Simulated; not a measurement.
# Ga2GeSe3: further runs on a relaxed guess

Aim: for this structure of Ga2GeSe3, see whether it has a gap, which orbitals make up the states near it and how charge is shared.

Program: an electronic-structure code. Level of theory: DFT PBE, scalar-relativistic, plane waves, PAW. These are calculated values, not measurements.

### Step 1. Starting point

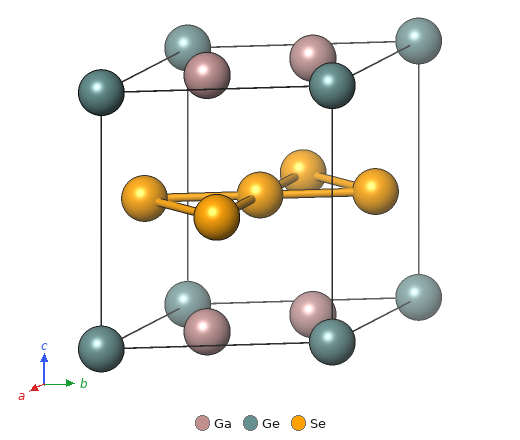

The starting structure, seen slightly off an axis (gallium pink, germanium teal, selenium orange). Atoms on the faces are drawn again on the opposite ones.

Coordinates:

```cif
data_structure
_symmetry_space_group_name_H-M 'P 1'
_symmetry_Int_Tables_number 1
_cell_length_a 5.3068
_cell_length_b 5.3068
_cell_length_c 5.9583
_cell_angle_alpha 90.000
_cell_angle_beta 90.000
_cell_angle_gamma 120.000
_cell_volume 145.32
loop_
_atom_site_label
_atom_site_type_symbol
_atom_site_fract_x
_atom_site_fract_y
_atom_site_fract_z
_atom_site_occupancy
Ga1 Ga 0.66667 0.33333 0.00000 1
Ga2 Ga 0.33333 0.66667 0.00000 1
Ge1 Ge 0.00000 0.00000 0.00000 1
Se1 Se 0.50000 0.50000 0.50000 1
Se2 Se 0.50000 0.00000 0.50000 1
Se3 Se 0.00000 0.50000 0.50000 1
```

The cell was relaxed beforehand at this level, from a database cell with other species swapped in; it needn't be the stable form of this composition. At a tolerance of 0.05 Å it has space group P6/mmm (No. 191); it has 24.22 Å³/atom, an uncorrected energy of +0.30 eV/atom over the elements.

### Step 2. Electronic structure at the relaxed geometry

input.yaml

```yaml
crystal:
  lattice:
    - [5.3067852409, 0.0, 0.0]
    - [-2.6533926204, 4.595810831, 0.0]
    - [0.0, 0.0, 5.9583386091]
  atoms:
    - { symbol: Ga, position: [0.6666666667, 0.3333333333, 0.0] }
    - { symbol: Ga, position: [0.3333333333, 0.6666666667, 0.0] }
    - { symbol: Ge, position: [0.0, 0.0, 0.0] }
    - { symbol: Se, position: [0.5, 0.5, 0.5] }
    - { symbol: Se, position: [0.5, 0.0, 0.5] }
    - { symbol: Se, position: [0.0, 0.5, 0.5] }
basis:
  ecutwfc: 420
kpoints:
  mp_grid: { grid: [6, 6, 8] }
  band_path:
    path:
      - [[0.0, 0.0, 0.0], [0.5, 0.0, 0.0], [0.33333333, 0.33333333, 0.0], [0.0, 0.0, 0.0], [0.0, 0.0, 0.5], [0.5, 0.0, 0.5], [0.33333333, 0.33333333, 0.5], [0.0, 0.0, 0.5]]
      - [[0.5, 0.0, 0.5], [0.5, 0.0, 0.0]]
      - [[0.33333333, 0.33333333, 0.5], [0.33333333, 0.33333333, 0.0]]
    npoints: 14
hamiltonian:
  xc: pbe
scf:
  occupations: { method: gaussian, width: 0.1 }
  n_extra_bands: 15
output:
  forces: true
  stress: true
  eigenvalues: true
  populations: true
  dos: { projected: true, de: 0.02, nscf_kmesh: { grid: [8, 8, 10] } }
  bader: true
  write_density: true
  write_potential: true
  elf: true
  volumetric_format: npy
```

Run with:

```console
> dft run input.yaml --threads 1 --pin off --max-ram 2560MiB --backend cpu --events-out ev --progress --plain --runs-dir out
```

The log of the run:

```text
Warning: RAYON_NUM_THREADS=1 ignored (pool sized by the plan → 1); use --threads N
scf.n_extra_bands = 15 over 44 filled bands (N_el = 88.0): the run solves 59 bands
Engine: dft, x86_64-unknown-linux-gnu
Pseudopotentials: kind: paw
Pseudopotential: Ga, paw, valence charge 13, recommended cutoff 420 eV (normal), Ga.paw
Pseudopotential: Ge, paw, valence charge 14, recommended cutoff 420 eV (normal), Ge.paw
Pseudopotential: Se, paw, valence charge 16, recommended cutoff 420 eV (normal), Se.paw
Functional definition: PBE
  parameter kappa = 0.804
  parameter beta = 0.06672455060314922
  exchange = pbe_x(kappa = kappa, mu = beta*pi^2/3)
  correlation = pbe_c(beta = beta)
Crystal: 6 atoms, lattice volume = 145.318 Å³
Basis set: ecut = 420 eV, 2845 PW (Γ), exchange–correlation on 72×72×80 points (8 copies of the dense FFT grid, shifted against one another)
Bands: 59, of which v1, the nominal top of the filled ones, is band 44 counted from 1 (43 counted from 0)
Symmetry: 24 space group operations
Space group: P6/mmm (ITA 191), of the structure as read, at distance tolerance 5.3e-5 Å
k-points: 35 of 288
Non-local potential: Ga, projectors of the file, l = 0: 2, l = 1: 2, l = 2: 3, l = 3: 1
Non-local potential: Ge, projectors of the file, l = 0: 2, l = 1: 2, l = 2: 3, l = 3: 1
Non-local potential: Se, projectors of the file, l = 0: 2, l = 1: 2, l = 2: 3, l = 3: 1
PAW form: soft (Blöchl's): semilocal exchange-correlation on the pseudo side does not see the compensation charge
PAW one-centre angular grid: Ga, 590 points (default); XC on 64 Gauss nodes
PAW one-centre angular grid: Ge, 590 points (default); XC on 64 Gauss nodes
PAW one-centre angular grid: Se, 590 points (default); XC on 64 Gauss nodes
Initial density: superposition of atomic densities (neutral atoms: chi_scale 0, normalization atom), corrected by the library's trained network
Initial wavefunctions: pseudopotential atomic-orbital guess
Functional: x = pbe(κ = 0.804, μ = 0.2195149727645171), c = pbe(β = 0.06672455060314922)
SCF iter   1: F=—  HF=-28266.518152 eV  |F-HF|=—  |Δ(HF+E_count)|=         —  Δρ=5.95e-3  dr2=2.06e-1  ethr=1.77e-3  ⟨swp⟩=5.7  Hψ=7672  notcnv=0  defer=79
preconditioner: auto → LDOS  [insulator: Δε(μ)=0.104 eV  Ē_g=14.297 eV  σ=0.100 eV  W_gap=0.52  n_scr=28 (ndim 8)  ℏωp=21.3 eV  f_vac=0.036  D(μ)=2.07/eV (n_scr^D=8)  ε∞_Penn≈3.2  β→1.0]
SCF iter   2: F=—  HF=-28266.477500 eV  |F-HF|=—  |Δ(HF+E_count)|=   4.07e-2  Δρ=2.08e-3  dr2=1.90e-2  ethr=2.34e-4  ⟨swp⟩=2.0  Hψ=2911  notcnv=0  defer=203
SCF iter   3: F=—  HF=-28266.473576 eV  |F-HF|=—  |Δ(HF+E_count)|=   3.92e-3  Δρ=5.10e-4  dr2=9.33e-4  ethr=2.16e-5  ⟨swp⟩=2.0  Hψ=2637  notcnv=0  defer=203
SCF iter   4: F=—  HF=-28266.473271 eV  |F-HF|=—  |Δ(HF+E_count)|=   3.05e-4  Δρ=2.80e-4  dr2=1.00e-4  ethr=1.06e-6  ⟨swp⟩=2.0  Hψ=2664  notcnv=0  defer=203
SCF iter   5: F=—  HF=-28266.473196 eV  |F-HF|=—  |Δ(HF+E_count)|=   7.48e-5  Δρ=4.69e-5  dr2=4.86e-6  ethr=1.14e-7  ⟨swp⟩=2.0  Hψ=2636  notcnv=0  defer=203
SCF iter   6: F=—  HF=-28266.473166 eV  |F-HF|=—  |Δ(HF+E_count)|=   2.98e-5  Δρ=1.50e-5  dr2=2.22e-7  ethr=5.52e-9  ⟨swp⟩=2.0  Hψ=2711  notcnv=0  defer=200
SCF iter   7: F=-28266.473166 eV  HF=-28266.473166 eV  |F-HF|=3.38e-8  |Δ(HF+E_count)|=   2.30e-7  Δρ=3.11e-6  dr2=1.95e-8  ethr=1.14e-10  ⟨swp⟩=14.0  Hψ=15341  notcnv=0
SCF 1 converged in 7 iterations: F = -28266.473166 eV  dr2 = 1.95e-8
NSCF: frozen V_eff on 129 k-points
NSCF: frozen V_eff on 60 k-points
SCF converged after 7 iterations
Free energy (F): -28266.473166 eV
Harris-Foulkes:  -28266.473166 eV  (|F-HF|=3.38e-8)
Internal energy: -28266.458872 eV  (E = F + TS)
E sigma→0 (E₀):  -28266.466019 eV
Entropy (-TS):   -0.014294 eV (-2.382 meV/atom)
Fermi energy:    8.045612 eV
--- Per-component energies (eV) ---
  E_band       = -1458.131136
  E_kinetic    = 686.499623
  E_local      = -13750.673211  (includes V_loc(G=0)·N_el)
  E_nonlocal   = -526.565418
  E_hartree    = 6530.646374
  E_xc         = -523.459551
  E_vxc        = -470.076608  (∫ρ·V_xc dr)
  E_paw        = -11719.461736  (= ΣΔE_a)
  E_vpaw       = -458.611368  (= ΣTr[D̂ρ^β])
  E_aug_tail   = -0.001710  (compensation charges beyond the density's cutoff)
  E_ewald      = -8963.443244
  E_smearing   = -0.014294  (= −TS)
  E_closure    = -0.000000  (closes the sum)
  Σ components = -28266.473166   (vs F -28266.473166, Δ=0.00e0)
--- Forces (eV/Å), atoms counted from 1 ---
  atom   1  Ga     0.00000000    -0.00000000     0.00000000
  atom   2  Ga     0.00000000     0.00000000     0.00000000
  atom   3  Ge     0.00000000     0.00000000     0.00000000
  atom   4  Se     0.00000000    -0.00000000     0.00000000
  atom   5  Se     0.00000000    -0.00000000     0.00000000
  atom   6  Se     0.00000000     0.00000000     0.00000000
  max |Σ_I F_I| component: 9.25e-18 eV/Å
--- Stress (GPa, compression-positive) ---
        0.004980      -0.000000       0.000000
        0.000000       0.004980       0.000000
        0.000000       0.000000       0.013771
  P = ⅓ Tr σ = 0.0079 GPa (0.079 kbar)
--- Band table (eV; the first three rows and the last of 35) ---
  k-point 0: bands = ["-40.6966", "-40.6850", "-40.6850", "-40.6552", "-40.6552", "-40.6314", "-40.5294", "-40.5135", "-40.5135", "-40.4511", "-40.4511", "-40.4450", "-40.4290", "-40.4127", "-40.4127", "-16.8822", "-16.8391", "-16.8391", "-16.7188", "-16.7188", "-8.0006", "-6.7067", "-6.6749", "-6.6749", "-6.6403", "-6.6363", "-6.6363", "-6.6270", "-6.6270", "-6.5969", "-6.5969", "-3.7394", "-3.7394", "-0.9372", "-0.0309", "2.4533", "2.9956", "2.9956", "3.8232", "6.0008", "6.8515", "6.8515", "7.3174", "7.3174", "8.1122", "8.1122", "8.9737", "10.1050", "10.8479", "11.3927", "12.1359", "12.1359", "12.6334", "13.4110", "13.4110", "16.3913", "17.7169", "17.7169", "18.3638"]
  k-point 1: bands = ["-40.6966", "-40.6850", "-40.6850", "-40.6552", "-40.6552", "-40.6314", "-40.5294", "-40.5135", "-40.5135", "-40.4511", "-40.4511", "-40.4450", "-40.4290", "-40.4127", "-40.4127", "-16.8822", "-16.8391", "-16.8391", "-16.7188", "-16.7188", "-7.9951", "-6.7092", "-6.6755", "-6.6755", "-6.6399", "-6.6363", "-6.6363", "-6.6270", "-6.6270", "-6.5969", "-6.5969", "-3.7365", "-3.7365", "-1.0151", "-0.0262", "2.5508", "3.0057", "3.0057", "3.9558", "5.9058", "6.6361", "6.6361", "7.2619", "7.2619", "8.4224", "8.4224", "8.7206", "10.3668", "10.8486", "11.5798", "12.1318", "12.1318", "12.1776", "13.6268", "13.6268", "17.1056", "17.6868", "17.6868", "18.2938"]
  k-point 2: bands = ["-40.6966", "-40.6850", "-40.6850", "-40.6552", "-40.6552", "-40.6314", "-40.5294", "-40.5135", "-40.5135", "-40.4511", "-40.4511", "-40.4450", "-40.4290", "-40.4127", "-40.4127", "-16.8822", "-16.8391", "-16.8391", "-16.7188", "-16.7188", "-7.9816", "-6.7153", "-6.6771", "-6.6771", "-6.6390", "-6.6361", "-6.6361", "-6.6271", "-6.6271", "-6.5969", "-6.5969", "-3.7297", "-3.7297", "-1.1845", "-0.0146", "2.7311", "3.0305", "3.0305", "4.3834", "5.7018", "6.2957", "6.2957", "7.1333", "7.1333", "8.1440", "9.0143", "9.0143", "10.8501", "10.9124", "11.0618", "12.1278", "12.1278", "12.5355", "14.2254", "14.2254", "16.7957", "17.4893", "17.4893", "17.5866"]
  k-point 34: bands = ["-40.6797", "-40.6797", "-40.6791", "-40.6603", "-40.6542", "-40.6542", "-40.5214", "-40.5214", "-40.5132", "-40.4515", "-40.4481", "-40.4481", "-40.4212", "-40.4212", "-40.4135", "-16.8820", "-16.8392", "-16.8392", "-16.7188", "-16.7188", "-6.6981", "-6.6959", "-6.6959", "-6.6946", "-6.6946", "-6.6890", "-6.6204", "-6.5970", "-6.5970", "-6.5334", "-6.4785", "-6.4785", "-4.0726", "0.0038", "1.4611", "1.4611", "3.6884", "3.6884", "4.2555", "6.2862", "6.2862", "6.3385", "8.0808", "8.0808", "8.7301", "8.7301", "8.7850", "8.9635", "9.8607", "9.8607", "10.1382", "14.1877", "14.1877", "14.8688", "15.2827", "16.3395", "16.3956", "16.3956", "17.5206"]
--- Löwdin populations: 6 sites ---
  site symbol       q [e]
     0     Ga     13.0119
     1     Ga     13.0119
     2     Ge     13.8345
     3     Se     15.9758
     4     Se     15.9758
     5     Se     15.9758
  spilling = 0.002437 (of n_electrons = 88.000000)
--- Bader charges: 6 sites ---
  site symbol  charge [e]  shift [e]
     0     Ga      0.3046     0.0000
     1     Ga      0.3046     0.0000
     2     Ge      0.0023     0.0000
     3     Se     -0.2038     0.0000
     4     Se     -0.2038     0.0000
     5     Se     -0.2038     0.0000
  estimated error of the sums over rays = 2.0e-4 e
```

It took 2.7 min on 1 thread of Intel Xeon at 2.50GHz (Skylake/Cascade Lake), shared host; peak memory 0.85 GiB.

Per atom:

```
atom  Löwdin electrons  Bader charge (e)  Bader volume (Å³)
 Ga1             13.01             +0.30               20.7
 Ga2             13.01             +0.30               20.7
 Ge3             13.83             +0.00               28.5
 Se4             15.98             -0.20               25.1
 Se5             15.98             -0.20               25.1
 Se6             15.98             -0.20               25.1
```

The Löwdin counts miss 0.21 of the 88 electrons, which the atomic orbitals do not span, so they are no charges.

From bands.tsv, the levels nearest the Fermi level at the path's corners, in eV from the Fermi level:

```tsv
point	band 41	band 42	band 43	band 44	band 45	band 46	band 47	band 48
Γ	-1.19	-1.19	-0.73	-0.73	0.07	0.07	0.93	2.06
M	-2.16	-2.11	-1.88	-1.65	-1.39	0.41	2.66	3.36
K	-3.47	-1.96	0.04	0.04	0.86	0.88	1.00	1.03
Γ	-1.19	-1.19	-0.73	-0.73	0.07	0.07	0.93	2.06
A	-2.08	-2.08	-1.11	-1.08	-1.08	1.73	1.73	1.87
L	-2.15	-1.95	-1.85	-1.27	-0.05	0.52	1.25	2.59
H	-1.76	-1.71	0.04	0.04	0.68	0.68	0.74	0.92
A	-2.08	-2.08	-1.11	-1.08	-1.08	1.73	1.73	1.87
L	-2.15	-1.95	-1.85	-1.27	-0.05	0.52	1.25	2.59
M	-2.16	-2.11	-1.88	-1.65	-1.39	0.41	2.66	3.36
H	-1.76	-1.71	0.04	0.04	0.68	0.68	0.74	0.92
K	-3.47	-1.96	0.04	0.04	0.86	0.88	1.00	1.03
```

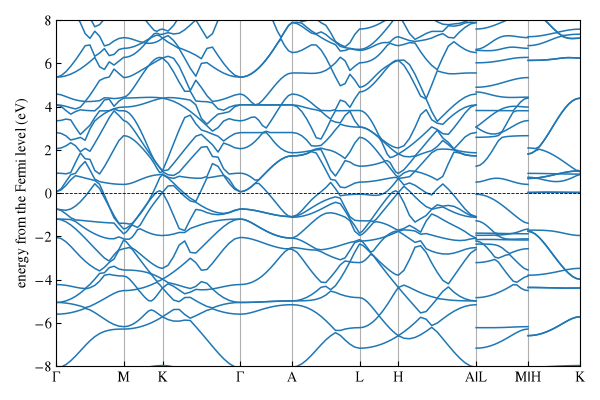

Bands along the path. Deeper bands lie below the window drawn.

States per cell in windows of 1 eV, from dos.tsv and pdos.tsv (zero at the Fermi level):

```
from  to  total  Ga 4s  Ga 4p  Ge 4p  Se 4p
  -8  -7   0.70   0.03   0.13   0.00   0.22
  -7  -6   1.59   0.40   0.12   0.15   0.77
  -6  -5   2.29   0.53   0.18   0.17   1.08
  -5  -4   3.09   0.52   0.29   0.12   1.95
  -4  -3   2.99   0.45   0.28   0.12   1.91
  -3  -2   2.70   0.29   0.41   0.22   1.64
  -2  -1   3.64   0.31   0.40   0.24   2.49
  -1   0   3.42   0.23   0.42   0.80   1.77
   0   1   3.01   0.19   0.40   1.41   0.85
   1   2   2.99   0.22   0.63   0.63   1.29
   2   3   2.62   0.09   1.16   0.37   0.74
   3   4   4.51   0.13   1.92   0.43   1.58
   4   5   2.77   0.05   1.41   0.27   0.64
   5   6   2.04   0.08   0.89   0.27   0.02
```

Below -8 eV lie 68 or so more states.

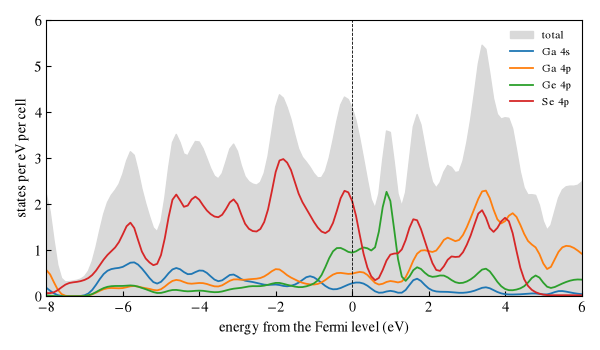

Total and projected density of states, smoothed over about 0.40 eV.

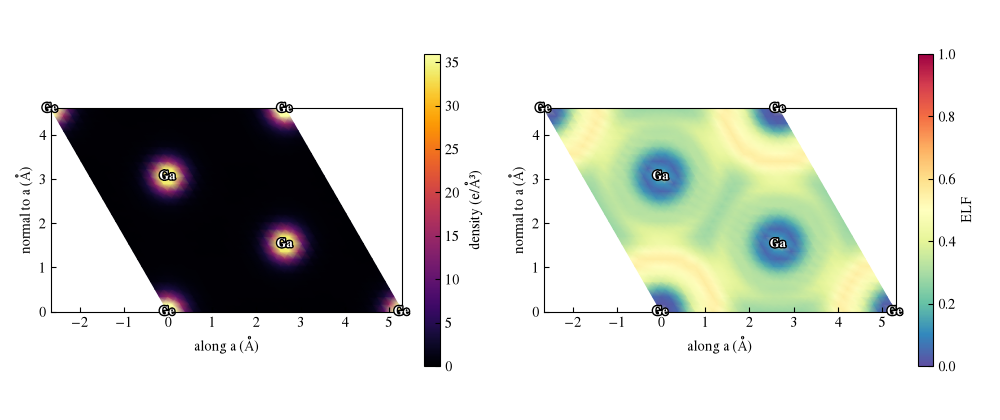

Density (left) and ELF (right) in a lattice plane of the grid's cell (edges 5.31 and 5.31 Å, at 0.000 of the third edge), which holds Ga and Ge. Only atoms in the plane are labelled; the density scale stops at 35.94 e/Å³. Both are smooth fields of the valence electrons: close to the nuclei they are not physical.

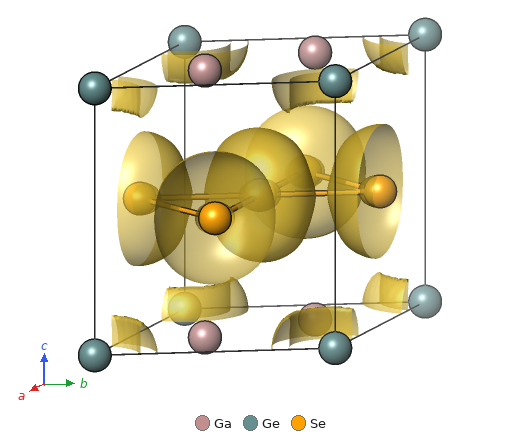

Surface of ELF = 0.50, drawn in one cell.

The highest ELF values outside the cores: 0.88 beside Se, off the lines to its neighbours, 0.8 Å from Se; 0.56 on the Ge–Ga line, 1.2 Å from Ge; 0.55 beside Ge, off the lines to its neighbours, 1.2 Å from Ge.

### Step 3. What came out

```
                 quantity                           value
                      gap                    none (metal)
states at the Fermi level            3.81 per eV per cell
            Bader charges  Ga +0.30, Ge +0.00, Se -0.20 e
```

What this shows: Bands cross the Fermi level: a metal at this level of theory. Of the projected weight within 0.25 eV of the Fermi level, the largest part is Se 4p (52 %) and Ge 4p (24 %). Charge transfer between the atoms is small (Bader charges up to 0.3 e).
